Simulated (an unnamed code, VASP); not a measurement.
# YSb in two plane-wave programs, part 2 of 2

One calculation is typed for both programs; each brings its own data sets and cutoff. How far apart do they land?

VASP 6.6.1 and the unnamed code.

So far: The structure; the unnamed code: band structure, HSE06, spin-orbit coupling.

**3. VASP: band structure, HSE06, spin-orbit coupling**

Level of this step: HSE06, spin-orbit coupling; plane waves and PAW (Sb, Y_sv) (VASP).

The same cell, functional, mesh and smearing now go to VASP, with its own data sets and cutoff.

Lines of VASP's logs that name or quote its potential files are left out.

File INCAR:

```
SYSTEM = YSb
PREC = Accurate
ENCUT = 350
EDIFF = 1E-06
NELM = 100
ISMEAR = 0
SIGMA = 0.03
LREAL = .FALSE.
ALGO = Normal
LHFCALC = .TRUE.
AEXX = 0.25
GGA = PE
HFSCREEN = 0.2
LASPH = .TRUE.
LNONCOLLINEAR = .TRUE.
MAGMOM = 0 0 0 0 0 0
NBANDS = 28
GGA_COMPAT = .FALSE.
LSORBIT = .TRUE.
LMAXMIX = 4
PRECFOCK = Fast
LORBIT = 11
LWAVE = .FALSE.
LCHARG = .FALSE.
KPAR = 4
```

File POSCAR:

```
YSb
1.0
    0.0000000000      3.0822500000      3.0822500000
    3.0822500000      0.0000000000      3.0822500000
    3.0822500000      3.0822500000      0.0000000000
Sb Y
1 1
Direct
    0.0000000000      0.0000000000      0.0000000000
    0.5000000000      0.5000000000      0.5000000000
```

File KPOINTS:

```
Automatic mesh
0
Gamma
4 4 4
0 0 0
```

File KPOINTS_OPT:

```
Line mode
10
Line-mode
Reciprocal
  0.00000000   0.00000000   0.00000000 GAMMA
  0.50000000   0.00000000   0.50000000 X

  0.50000000   0.00000000   0.50000000 X
  0.50000000   0.25000000   0.75000000 W

  0.50000000   0.25000000   0.75000000 W
  0.37500000   0.37500000   0.75000000 K

  0.37500000   0.37500000   0.75000000 K
  0.00000000   0.00000000   0.00000000 GAMMA

  0.00000000   0.00000000   0.00000000 GAMMA
  0.50000000   0.50000000   0.50000000 L

  0.50000000   0.50000000   0.50000000 L
  0.62500000   0.25000000   0.62500000 U

  0.62500000   0.25000000   0.62500000 U
  0.50000000   0.25000000   0.75000000 W

  0.50000000   0.25000000   0.75000000 W
  0.50000000   0.50000000   0.50000000 L

  0.50000000   0.50000000   0.50000000 L
  0.37500000   0.37500000   0.75000000 K

  0.62500000   0.25000000   0.62500000 U
  0.50000000   0.00000000   0.50000000 X
```

The projector-augmented-wave data sets are Sb and Y_sv (PBE family, release 64).

The run is started by

```
mpirun -np 4 vasp_ncl
```

Numbers of over 12 decimals in the logs are rounded to 6 here.

The program printed:

```text
[banner, memory and clock lines left out]
running    4 mpi-ranks, on    1 nodes
 distrk:  each k-point on    1 cores,    4 groups
 distr:  one band on    1 cores,    1 groups

 POSCAR found type information on POSCAR SbY
 POSCAR found :  2 types and       2 ions
 LDA part: xc-table for (Slater+PW92), standard interpolation
 found WAVECAR, reading the header
 POSCAR, INCAR and KPOINTS ok, starting setup
 FFT: planning ... GRIDC
 FFT: planning ... GRID_SOFT
 FFT: planning ... GRID
 reading WAVECAR
 the WAVECAR file was read successfully
 initial charge from wavefunction
 entering main loop
       N       E                     dE             d eps       ncg     rms          rms(c)
DAV:   1    -0.153206097314E+02   -0.15321E+02   -0.23745E+00   456   0.856E+00    0.208E+01
DAV:   2    -0.153354831333E+02   -0.14873E-01   -0.49302E-02   492   0.164E+00    0.133E+01
DAV:   3    -0.153312551207E+02    0.42280E-02   -0.58283E-03   564   0.496E-01    0.831E+00
DAV:   4    -0.153303638492E+02    0.89127E-03   -0.20013E-03   628   0.232E-01    0.494E+00
DAV:   5    -0.153301815812E+02    0.18227E-03   -0.31823E-04   644   0.874E-02    0.294E+00
DAV:   6    -0.153301451304E+02    0.36451E-04   -0.66691E-05   628   0.461E-02    0.174E+00
DAV:   7    -0.153301534400E+02   -0.83096E-05   -0.20511E-05   560   0.276E-02    0.103E+00
DAV:   8    -0.153301707828E+02   -0.17343E-04   -0.73556E-06   552   0.175E-02    0.608E-01
DAV:   9    -0.153301844150E+02   -0.13632E-04   -0.23524E-06   492   0.104E-02    0.358E-01
DAV:  10    -0.153301940900E+02   -0.96750E-05   -0.81020E-07   368   0.686E-03    0.212E-01
DAV:  11    -0.153301999880E+02   -0.58980E-05   -0.37845E-07   232   0.511E-03    0.125E-01
DAV:  12    -0.153302037519E+02   -0.37639E-05   -0.21259E-07   224   0.414E-03    0.731E-02
DAV:  13    -0.153302061132E+02   -0.23613E-05   -0.10677E-07   224   0.305E-03    0.430E-02
DAV:  14    -0.153302073808E+02   -0.12676E-05   -0.59693E-08   224   0.227E-03    0.253E-02
DAV:  15    -0.153302082113E+02   -0.83057E-06   -0.32214E-08   224   0.163E-03
   1 F= -.15330208E+02 E0= -.15330208E+02  d E =-.264806E-17  mag=    -0.0000    -0.0000    -0.0000
 Start KPOINTS_OPT (optional k-point list driver)
k-point batch [1-8\100]
       N       E                     dE             ncg
DAV:   1    -0.815810409082E+03   -0.19455E+04      448
DAV:   2    -0.142186404222E+04   -0.60605E+03      516
DAV:   3    -0.148493494711E+04   -0.63071E+02      720
DAV:   4    -0.149067824001E+04   -0.57433E+01      620
DAV:   5    -0.149091031812E+04   -0.23208E+00      652
DAV:   6    -0.149091730134E+04   -0.69832E-02      644
DAV:   7    -0.149091742372E+04   -0.12238E-03      632
DAV:   8    -0.149091742632E+04   -0.25983E-05      500
DAV:   9    -0.149091742641E+04   -0.92295E-07      328
[...]
k-point batch [97-100\100]
       N       E                     dE             ncg
DAV:   1     0.128863381607E+04   -0.21389E+04      232
DAV:   2     0.997082835627E+03   -0.29155E+03      272
DAV:   3     0.971000863552E+03   -0.26082E+02      340
DAV:   4     0.969391809795E+03   -0.16091E+01      312
DAV:   5     0.969328076375E+03   -0.63733E-01      304
DAV:   6     0.969327272851E+03   -0.80352E-03      296
DAV:   7     0.969327259227E+03   -0.13624E-04      304
DAV:   8     0.969327258968E+03   -0.25898E-06      248
```

OUTCAR, selected parts (step 3):

```text
ion  position               nearest neighbor table
   1  0.000  0.000  0.000-   2 3.08   2 3.08   2 3.08   2 3.08   2 3.08   2 3.08
   2  0.500  0.500  0.500-   1 3.08   1 3.08   1 3.08   1 3.08   1 3.08   1 3.08

  LATTYP: Found a face centered cubic cell.
 ALAT       =     6.1645000000

 Subroutine GETGRP returns: Found 48 space group operations
 (whereof 48 operations were pure point group operations)

The static configuration has the point symmetry O_h .

 Found      8 irreducible k-points:

   k-points           NKPTS =      8   k-points in BZ     NKDIM =     64   number of bands    NBANDS=     28

   dimension x,y,z NGX =    28 NGY =   28 NGZ =   28
   dimension x,y,z NGXF=    56 NGYF=   56 NGZF=   56

   ENCUT  =  350.0 eV  25.72 Ry    5.07 a.u.   6.65  6.65  6.65*2*pi/ulx,y,z

   NELECT =      16.0000    total number of electrons

 k-points in reciprocal lattice and weights: Automatic mesh
   0.00000000  0.00000000  0.00000000       0.016
   0.25000000  0.00000000  0.00000000       0.125
   0.50000000  0.00000000  0.00000000       0.062
   0.25000000  0.25000000  0.00000000       0.094
   0.50000000  0.25000000  0.00000000       0.375
  -0.25000000  0.25000000  0.00000000       0.188
   0.50000000  0.50000000  0.00000000       0.047
  -0.25000000  0.50000000  0.25000000       0.094

  exchange ACFDT corr.  =         0.00000000  see jH, gK, PRB 81, 115126

 average (electrostatic) potential at core
       1 -82.3909       2 -31.5917

 E-fermi :   5.0368

 k-point     1 :       0.0000    0.0000    0.0000
  band No.  band energies     occupation
    ...
      6     -19.2376      1.00000
      7     -19.2376      1.00000
      8     -19.2376      1.00000
      9      -6.0193      1.00000
     10      -6.0193      1.00000
     11       5.2284      0.00000
     12       5.2284      0.00000
     13       6.0197      0.00000
     14       6.0197      0.00000
     15       6.0197      0.00000
    ...

 k-point     2 :       0.2500    0.0000    0.0000
  band No.  band energies     occupation
    ...
     12       2.3575      1.00000
     13       3.6916      1.00000
     14       3.6916      1.00000
     15       3.9602      1.00000
     16       3.9602      1.00000
     17       7.4351      0.00000
     18       7.4351      0.00000
     19       7.5266      0.00000
     20       7.5266      0.00000
     21       7.5311      0.00000
    ...

 k-point     3 :       0.5000    0.0000    0.0000
  band No.  band energies     occupation
    ...
     12       0.1765      1.00000
     13       2.8089      1.00000
     14       2.8089      1.00000
     15       3.0686      1.00000
     16       3.0686      1.00000
     17       8.7744      0.00000
     18       8.7744      0.00000
     19       8.8044      0.00000
     20       8.8044      0.00000
     21       8.8877      0.00000
    ...

  energy-cutoff  :      350.00
  volume of cell :       58.56
      direct lattice vectors                 reciprocal lattice vectors
     0.000000000  3.082250000  3.082250000    -0.162219158  0.162219158  0.162219158
     3.082250000  0.000000000  3.082250000     0.162219158 -0.162219158  0.162219158
     3.082250000  3.082250000  0.000000000     0.162219158  0.162219158 -0.162219158

 POSITION                                       TOTAL-FORCE (eV/Angst)
 -----------------------------------------------------------------------------------
      0.00000      0.00000      0.00000        -0.000000     -0.000000     -0.000000
      3.08225      3.08225      3.08225         0.000000      0.000000      0.000000
 -----------------------------------------------------------------------------------
    total drift:                                0.000000      0.000000      0.000000

  FREE ENERGIE OF THE ION-ELECTRON SYSTEM (eV)
  ---------------------------------------------------
  free  energy   TOTEN  =       -15.3302082113 eV

  energy  without entropy=      -15.3302082113  energy(sigma->0) =      -15.33020821

 Spin-Orbit-Coupling matrix elements
 Ion:    1  E_soc:     -0.1123524
 Ion:    2  E_soc:     -0.0959304

 total charge
# of ion       s       p       d       f       tot
--------------------------------------------------
    1        1.130   1.692   0.012   0.000   2.834
    2        2.156   6.318   0.867   0.030   9.371
--------------------------------------------------
tot          3.286   8.010   0.879   0.030  12.205

 magnetization (x)
# of ion       s       p       d       f       tot
--------------------------------------------------
    1        0.000  -0.000   0.000   0.000  -0.000
    2       -0.000  -0.000   0.000  -0.000  -0.000
--------------------------------------------------
tot         -0.000  -0.000   0.000  -0.000  -0.000

 magnetization (y)
# of ion       s       p       d       f       tot
--------------------------------------------------
    1       -0.000   0.000   0.000   0.000   0.000
    2        0.000   0.000  -0.000   0.000   0.000
--------------------------------------------------
tot         -0.000   0.000  -0.000   0.000   0.000

 magnetization (z)
# of ion       s       p       d       f       tot
--------------------------------------------------
    1        0.000   0.000   0.000   0.000   0.000
    2       -0.000   0.000  -0.000  -0.000   0.000
--------------------------------------------------
tot         -0.000   0.000  -0.000  -0.000   0.000

[... 3 further parts left out ...]
```

**4. Side by side**

Known differences besides the PAW data sets themselves: spin-orbit coupling enters by fully relativistic files in the unnamed code and inside the spheres in VASP; exact exchange at q = 0 is treated differently, which shows on coarse meshes; VASP keeps PBE cores, the unnamed code makes them for the functional; the data sets hold 26 valence electrons in the unnamed code (fully relativistic PAW (standard-fr) files) and 16 in VASP; the cutoff is 420 eV in the unnamed code and 350 eV in VASP; VASP takes a coarser grid for exact exchange (PRECFOCK = Fast). Total energies have different zeros and are not compared.

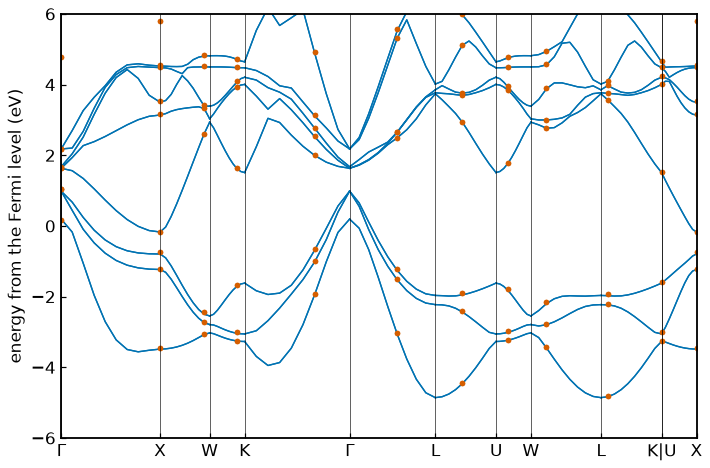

Bands from VASP (lines) and levels from the unnamed code (dots). Dots without a line are higher empty bands that the VASP plot leaves out.

Levels from 3 eV below to 2 eV above the Fermi level differ by 35 meV r.m.s. and 70 meV at most; each VASP level is matched to the nearest of the unnamed code, which flatters the figure a little.

**5. Outcome**

```
r.m.s. difference of levels near the Fermi level (band structure, HSE06, spin-orbit coupling) : 35 meV
```

In words: The r.m.s. difference of levels near the Fermi level is 35 meV (band structure, HSE06, spin-orbit coupling), within the 80 meV picked in this series as the mark of a large difference. How closely two codes agree says nothing of how well the functional describes the real material.

[Lines on the potential files, build, host, timing and source positions are cut from VASP's logs without a mark.]

[Logs are printed without paths, hosts, clocks, repeated set-up lines and the standing remarks that a program may print on its own settings, such as how far it seeks lower states.]

[Hosts, paths, dates, database ids (printed as entryN), source tags and the programs' standing remarks are cut or masked in the printed files.]
